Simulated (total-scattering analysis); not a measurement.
# (K₀.₅₉,Li₀.₄₁)I at different temperatures

The plot shows three simulated samples of (K₀.₅₉,Li₀.₄₁)I that differ in temperature. The method: classical molecular dynamics, Lennard-Jones and Coulomb ion parameters for SPC/E (Joung and Cheatham, J. Phys. Chem. B 112, 9020 (2008)), full charges. Each curve is an average over some 8 ps. The melt was made from a random start and cooled at 100 K/ps.

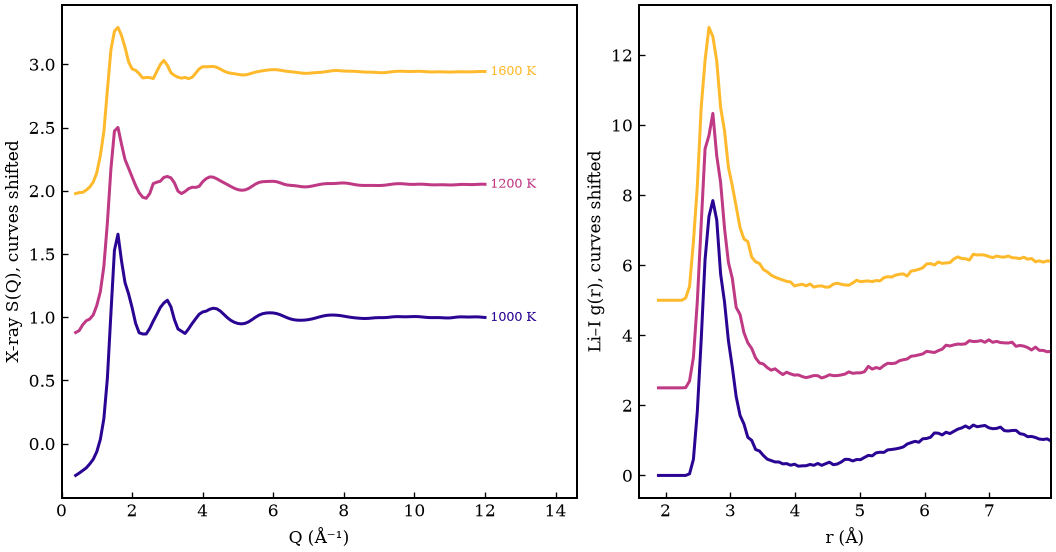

| temperature (K) | density (g/cm³) | highest peak of S(Q) (Å⁻¹) | S there | Li–I distance (Å) | I around Li up to 4.2 Å |
| --- | --- | --- | --- | --- | --- |
| 1000 | 2.30 | 1.58 | 1.67 | 2.72 | 3.8 |
| 1200 | 2.08 | 1.56 | 1.47 | 2.73 | 3.6 |
| 1600 | 1.74 | 1.58 | 1.35 | 2.67 | 3.4 |

On cooling from 1600 to 1000 K the highest peak of S(Q) grows from 1.35 to 1.67: the colder the sample, the sharper its local order. The hottest sample is 24.4 % less dense than the coldest. S(Q) may fall below zero in this (Faber–Ziman) form, because a smooth part from the difference between the atoms, ⟨f²⟩ − ⟨f⟩², is taken off first.

Run time: 1.8 min on 1 thread of Arm Neoverse V1, shared host (LAMMPS, dynamics of 29145 steps in all, K59Li41I100, 1000 atoms).
